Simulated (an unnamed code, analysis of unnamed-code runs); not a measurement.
# MgH2 (P4_2/mnm): V_H, q = 0, part 2 of 2

One charge state (0) of a vacancy in MgH2 (P4_2/mnm), run in a cell of 216 host atoms with 1 H taken out.

unnamed code; plane-wave PAW DFT, PBEsol; relaxation and single points of a defect supercell.

So far: The starting structure; Relaxation, PBEsol.

## 3. Single point on the relaxed structure

Level of this step: plane-wave PAW DFT, PBEsol; single point of a neutral defect supercell on the structure relaxed with PBEsol (unnamed code).

This run also reports how far each state near the gap is spread, and the spin density at the nuclei.

File q0_M1.point/input.yaml:

```yaml
crystal:
  checkpoint: "../q0_M1.relax_smeared.run"
  host: checkpoint
basis:
  ecutwfc: 420
  xc_grid: 2
hamiltonian:
  xc: pbesol
kpoints:
  mp_grid: { grid: [1, 1, 1] }
magnetization:
  spin_polarized: true
  initial_magnetization: 1
  spin_locking: { lock_magnetization: hard }
scf:
  occupations: { method: fermi_dirac, width: 0.01 }
  max_iter: 100
output:
  forces: true
  eigenvalues: true
  charged_corrections:
    epsilon: [4.16, 4.16, 4.21]
    static_epsilon: [11.89, 11.89, 8.5]
    defect_position: [0.315181, 0.518152, 0.625]
  eigenstates: { localisation: true }
  populations: true
  efg: {}
  band_densities: [{ bands: [v1, v1] }, { bands: [c1, c1] }]
  write_density: true
  write_potential: true
  volumetric_format: npy
  elf: true
checkpoint:
  read: "../q0_M1.relax_smeared.run"
  write: "../q0_M1.point.run"
  compress: false
  write_wavefunctions: false
  write_every: 100000
```

The run is started by

```
$ dft run input.yaml --threads 4 --pin off --max-ram 15073MiB --backend cpu --events-out ev --progress --plain --runs-dir out
```

Numbers of over 12 decimals in the logs are rounded to 6 here.

The log of the run:

```text
[...]
crystal.checkpoint: the structure is that of <dir>, a `relax` run, at its step 5: its result, under pbesol at a charge of 0 e; 215 atoms read, 0 with a starting moment; crystal.structure_sha256 for this input is
[...]
Crystal: 215 atoms, lattice volume = 2170.466 Å³
Basis set: ecut = 420 eV, 42383 PW (Γ), exchange–correlation on 240×240×180 points (8 copies of the dense FFT grid, shifted against one another)
Bands: 647, of which v1, the nominal top of the filled ones, is band 432 counted from 1 (431 counted from 0)
Symmetry: 1 space group operations
[...]
k-points: 1
[...]
Starting moments: Σ|m| = 1 μB on 215 of 215 sites; this step starts from the density that it was given
[...]
SCF iter   1: F=—  HF=-139942.825500 eV  |F-HF|=—  |Δ(HF+E_count)|=         —  Δρ=5.64e-7 (↑5.61e-7 ↓5.64e-7)  dr2=2.06e-8  dr2_m=7.74e-11  M=1.000 μB ∫|m|=1.046 μB  β_m=0.30  ethr=7.55e-12  ⟨swp⟩=5.0  Hψ=3020  notcnv=0
[...]
SCF iter   2: F=-139942.825500 eV  HF=-139942.825500 eV  |F-HF|=7.63e-9  |Δ(HF+E_count)|=   5.01e-9  Δρ=4.15e-7 (↑4.13e-7 ↓4.15e-7)  dr2=1.16e-8  dr2_m=4.77e-11  M=1.000 μB ∫|m|=1.046 μB  ethr=2.39e-12  ⟨swp⟩=5.5  Hψ=4179  notcnv=0
SCF 1 converged in 2 iterations: F = -139942.825500 eV  dr2 = 1.16e-8
[...]
SCF converged after 2 iterations
Magnetization: 1.0000 μB (432.0000 up, 431.0000 down)
Absolute magnetization: 1.0453 μB (∫|ρ↑−ρ↓|, with the PAW one-centre terms)
[...]
Per-site moments (μB) at R_I (Å): [(8.701873758863066e-5, 0.794881), (1.7191967886305803e-5, 0.794847), (1.2509796519783819e-5, 0.794995), [... 212 left out ...]
Free energy (F): -139942.825500 eV
[...]
Internal energy: -139942.825500 eV  (E = F + TS)
E sigma→0 (E₀):  -139942.825500 eV
Fermi energy:    4.713295 (↑ 4.908174, ↓ 3.619014) eV
[...]
--- Forces (eV/Å), atoms counted from 1 ---
  atom   1  Mg     0.00045196    -0.00065036    -0.00271319
  atom   2  Mg    -0.00056085    -0.00067408    -0.00120492
  [... 37 atoms left out ...]
  atom  40  Mg     0.00121532     0.00020920    -0.00232469
  [... 4 atoms left out ...]
  atom  45  H     -0.00273318    -0.00137244    -0.00050502
  [... 1 atom left out ...]
  atom  47  H     -0.00526185     0.00519902     0.00054602
  [... 57 atoms left out ...]
  atom 105  H      0.00248998    -0.00107835    -0.00551548
  [... 2 atoms left out ...]
  atom 108  Mg    -0.00088963     0.00174093     0.00012281
  [... 3 atoms left out ...]
  atom 112  H     -0.00042587    -0.00175958     0.00424140
  atom 113  H      0.00031412    -0.00260552     0.00045587
  [... 2 atoms left out ...]
  atom 116  H      0.00208408    -0.00042323    -0.00161607
  [... 17 atoms left out ...]
  atom 134  Mg     0.00176724    -0.00011580     0.00292788
  [... 5 atoms left out ...]
  atom 140  H     -0.00298569    -0.00148714    -0.00596715
  [... 75 atoms left out ...]
  max |Σ_I F_I| component: 2.41e-5 eV/Å
--- PAW observables at the nuclei: V_zz in 10²¹ V/m², potentials from the cell's mean, atoms counted from 1 ---
  [... 78 lines on atoms farther from the defect left out ...]
  atom  40  Mg V_zz =    +0.921828   η = 0.1315   by run symmetry: allowed
            electrostatic potential = -1096.985684 V   contact ρ = 7763.205800 e/Å³   contact ρ_s (e/Å³): all electrons +0.793084, valence +0.787863
  [... 8 lines on atoms farther from the defect left out ...]
  atom  45  H  V_zz =    -0.543315   η = 0.6067   by run symmetry: allowed
[...]
atom  47  H  V_zz =    -0.521271   η = 0.3891   by run symmetry: allowed
[...]
atom 105  H  V_zz =    -0.549324   η = 0.6132   by run symmetry: allowed
[...]
atom 108  Mg V_zz =    -0.833364   η = 0.3950   by run symmetry: allowed
[...]
atom 112  H  V_zz =    -0.549124   η = 0.6130   by run symmetry: allowed
[...]
atom 113  H  V_zz =    -0.550102   η = 0.6120   by run symmetry: allowed
[...]
atom 116  H  V_zz =    -0.550045   η = 0.6117   by run symmetry: allowed
[...]
atom 134  Mg V_zz =    +0.921730   η = 0.1297   by run symmetry: allowed
[...]
atom 140  H  V_zz =    -0.544503   η = 0.6060   by run symmetry: allowed
[...]
--- Band table (eV) ---
[...]
--- Löwdin populations: 215 sites ---
  site symbol       q [e]    m [muB]
     0     Mg      8.5609     0.0003
     1     Mg      8.5611     0.0003
  [... 37 atoms left out ...]
    39     Mg      8.6815     0.1307
  [... 4 atoms left out ...]
    44      H      1.6714     0.0119
  [... 1 atom left out ...]
    46      H      1.6688     0.0361
  [... 57 atoms left out ...]
   104      H      1.6722     0.0117
  [... 2 atoms left out ...]
   107     Mg      8.6987     0.1641
  [... 3 atoms left out ...]
   111      H      1.6722     0.0117
   112      H      1.6724     0.0108
  [... 2 atoms left out ...]
   115      H      1.6723     0.0108
  [... 17 atoms left out ...]
   133     Mg      8.6818     0.1310
  [... 5 atoms left out ...]
   139      H      1.6715     0.0112
  [... 75 atoms left out ...]
  spilling = 0.007468 (of n_electrons = 863.000000)
--- Band densities, each state counted as filled ---
  window                                       electrons  max residual (eV)  cut levels
  bands: [v1, v1]                    1.000000 + 1.000000             5.4e-5           0
  bands: [c1, c1]                    1.000000 + 1.000000             6.6e-6           0
```

Wall time 75 s (4 threads of Arm Neoverse V2, shared host); peak memory 6.3 GiB; 4.9 min of CPU time.

From eigenstates.tsv, first k-point; energies on the run's zero. The participation number counts the atoms that a state is spread over, of 215; bands count from 0.

| spin | band | energy (eV) | occupation | participation | largest share on | share |
| --- | --- | --- | --- | --- | --- | --- |
| down | 425 | 1.691 | 1.00 | 78.1 | H93 | 0.03 |
| down | 426 | 1.692 | 1.00 | 73.2 | H21 | 0.03 |
| down | 427 | 1.915 | 1.00 | 69.3 | H32 | 0.05 |
| down | 428 | 1.968 | 1.00 | 75.2 | H35 | 0.02 |
| down | 429 | 1.970 | 1.00 | 74.9 | H118 | 0.03 |
| down | 430 | 1.971 | 1.00 | 75.2 | H90 | 0.02 |
| down | 431 | 5.257 | 0.00 | 17.2 | Mg108 | 0.13 |
| down | 432 | 5.667 | 0.00 | 170.9 | Mg75 | 0.01 |
| down | 433 | 5.673 | 0.00 | 166.7 | Mg108 | 0.02 |
| down | 434 | 5.871 | 0.00 | 195.2 | H128 | 0.01 |
| down | 435 | 5.873 | 0.00 | 194.2 | H211 | 0.01 |
| up | 426 | 1.687 | 1.00 | 72.9 | H172 | 0.03 |
| up | 427 | 1.907 | 1.00 | 68.4 | H32 | 0.05 |
| up | 428 | 1.965 | 1.00 | 74.9 | H203 | 0.03 |
| up | 429 | 1.966 | 1.00 | 75.3 | H142 | 0.02 |
| up | 430 | 1.968 | 1.00 | 75.1 | H78 | 0.02 |
| up | 431 | 4.169 | 1.00 | 12.2 | Mg108 | 0.17 |
| up | 432 | 5.653 | 0.00 | 170.6 | Mg134 | 0.01 |
| up | 433 | 5.655 | 0.00 | 170.2 | Mg108 | 0.01 |
| up | 434 | 5.857 | 0.00 | 199.9 | H42 | 0.01 |
| up | 435 | 5.858 | 0.00 | 199.8 | H105 | 0.01 |
| up | 436 | 6.149 | 0.00 | 160.6 | Mg26 | 0.01 |

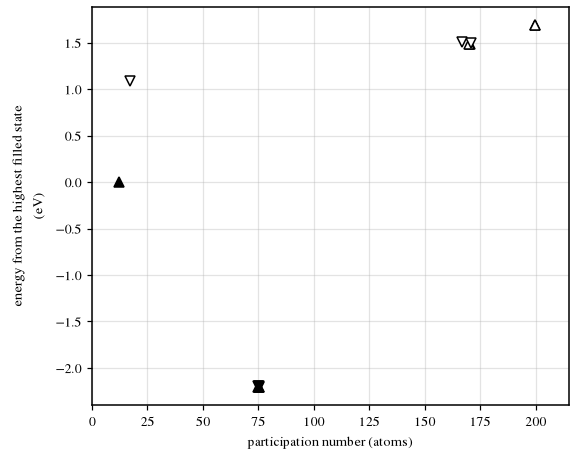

States next to the filling edge at the first k-point: energy against spread. Filled marks are occupied, open marks empty; triangles up and down are the spins.

Under PBEsol at the zone centre alone, the highest filled state is spin up, spread over 12 of 215 atoms, and the lowest empty one, 1.09 eV above it, is spin down, spread over 17 of 215 atoms.

Valence electrons by atom (Löwdin), nearest atoms first, with the excess over far atoms of the same element, which can also hold differences between inequivalent host sites (the log counts sites from 0):

| atom | distance from the centre (Å) | electrons | excess |
| --- | --- | --- | --- |
| Mg108 | 1.91 | 8.699 | 0.136 |
| Mg40 | 1.96 | 8.682 | 0.119 |
| Mg134 | 1.96 | 8.682 | 0.120 |
| H47 | 2.45 | 1.669 | -0.007 |
| H113 | 2.72 | 1.672 | -0.004 |
| H112 | 2.72 | 1.672 | -0.004 |
| H116 | 2.73 | 1.672 | -0.004 |
| H45 | 2.73 | 1.671 | -0.005 |

The atoms' spheres hold 0.18 of the 1 μB, none over 0.02 μB.

Isotropic hyperfine couplings from the contact spin densities (Fermi contact term with core polarisation, no dipolar part), the largest:

| atom | isotope | distance from the centre (Å) | contact spin density (e/Å³) | A (MHz) |
| --- | --- | --- | --- | --- |
| Mg108 | 25Mg | 1.91 | 0.904 | -36.7 |
| Mg134 | 25Mg | 1.96 | 0.795 | -32.3 |
| Mg40 | 25Mg | 1.96 | 0.793 | -32.2 |
| H47 | 1H | 2.45 | 0.0409 | 27.1 |
| H105 | 1H | 2.73 | 0.0221 | 14.7 |
| H112 | 1H | 2.72 | 0.0221 | 14.7 |
| H124 | 1H | 2.73 | 0.0213 | 14.1 |
| H45 | 1H | 2.73 | 0.0213 | 14.1 |
| H113 | 1H | 2.72 | 0.0195 | 12.9 |
| H116 | 1H | 2.73 | 0.0195 | 12.9 |

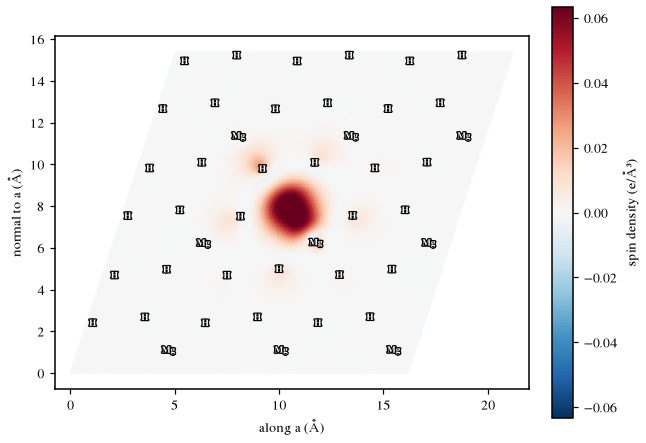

Spin density in the ab plane at fractional z = 0.625, through the centre, with atoms of Mg and H within 0.45 Å of it.

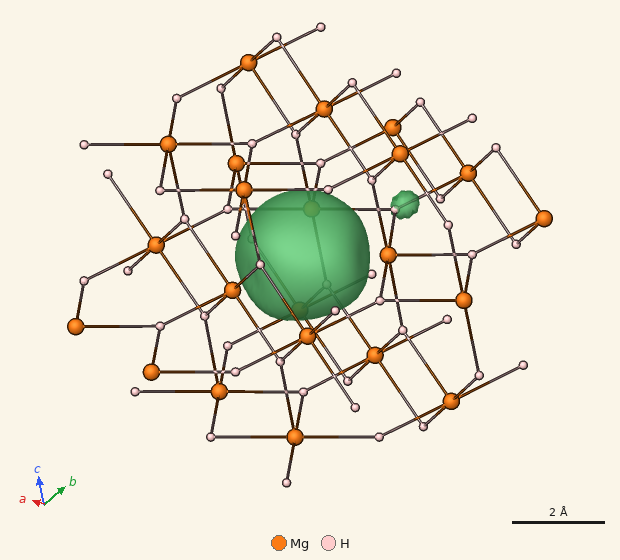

Surface of spin density = 0.018 e/Å³, which holds about 50 % of the integral of its size. Atoms within 5.5 Å of the centre are drawn.

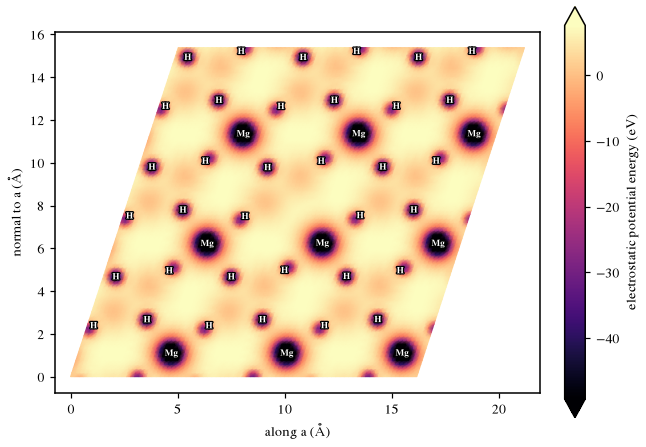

Electrostatic potential energy in the ab plane at fractional z = 0.625, through the centre, with atoms of Mg and H within 0.45 Å of it. With pseudopotentials it is smooth inside the atoms' cores, unlike the true potential.

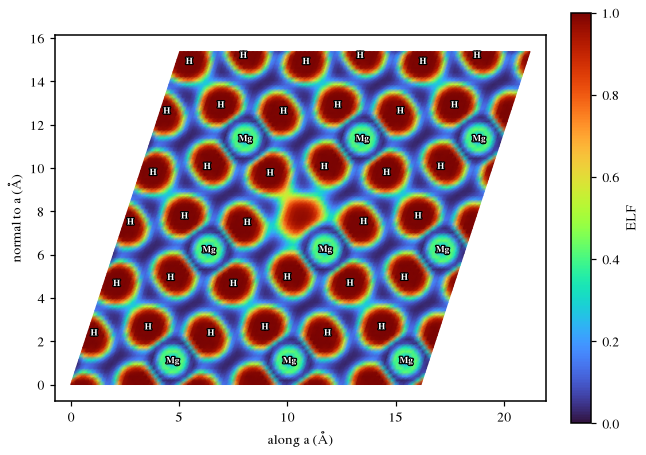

ELF in the ab plane at fractional z = 0.625, through the centre, with atoms of Mg and H within 0.45 Å of it. It is the smooth field of the valence electrons, not physical close to the nuclei.

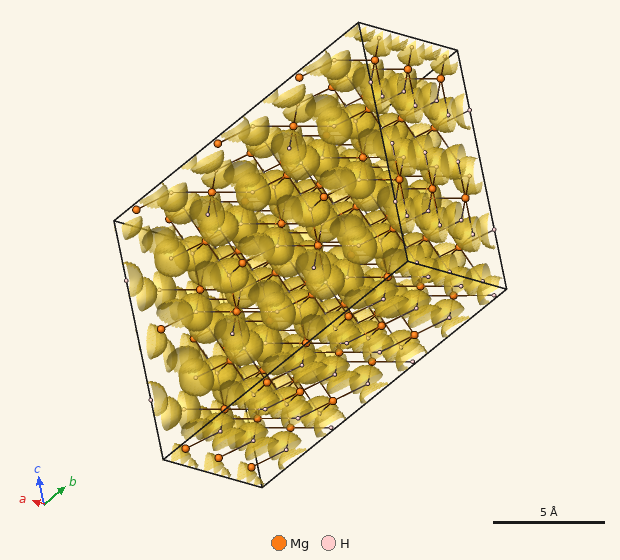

Surface of ELF = 0.85. Bonds to atoms that aren't drawn are left out.

From the caveats of place-levels on the PBEsol run of this state at the zone centre alone, each cut to its opening words:

- charge 0 (1 μB): its only k-point is the zone centre, where a defect's energies can be off by tenths of an eV or more
- charge 0 (1 μB): flagged: stability check not made

## 4. What came out

| Item | Value |
| --- | --- |
| charge | 0 |
| total moment | 1.00 μB, locked in the input |
| energy gained in the first finished relaxation of this state as set up | 1.29 eV, from the randomly displaced start |
| largest displacement from the ideal sites | 0.03 Å |
| atoms nearest to the centre | Mg 1.91, Mg 1.96, Mg 1.96, H 2.45, H 2.72, H 2.72, H 2.73, H 2.73, H 2.73, H 2.73, H 2.73, H 2.74 Å |
| highest filled state at the first k-point | spin up, spread over 12 of 215 atoms |
| lowest empty state at the first k-point | 1.09 eV above it, spin down, spread over 17 of 215 atoms |
| largest contact hyperfine coupling | -37 MHz (25Mg, Mg108) |

In words: At charge 0 the cell relaxes by 1.29 eV from its start (a figure that depends in part on that start) in its first finished relaxation; after the last one (PBEsol) atoms stand up to 0.03 Å from the ideal sites; at the first k-point the highest filled state is spread over 12 of 215 atoms and the lowest empty one lies 1.09 eV above it. place-levels (PBEsol) holds charge 0 at 1 μB, and puts (+1/0) at 2.46 eV above the valence top, with a gap of 3.47 eV. The energy fell by 1.291 eV from the randomly displaced start; against the sites as typed, H47 ends farthest off, by 0.03 Å, once the mean shift is taken out. What this leaves open: PBEsol makes the gap too small and tends to spread out bound carriers.

[Logs are printed without paths, hosts, clocks, repeated set-up lines and the standing remarks that a program may print on its own settings, such as how far it seeks lower states.]

[Hosts, paths, dates, database ids (printed as entryN), source tags and the programs' standing remarks are cut or masked in the printed files.]

[A defect's name tells the site on which it was built; relaxed atoms can leave that site.]

[For some hosts the program warned that the k-mesh of the response run may be too coarse for force constants and the static dielectric constant; such warnings are not shown here.]
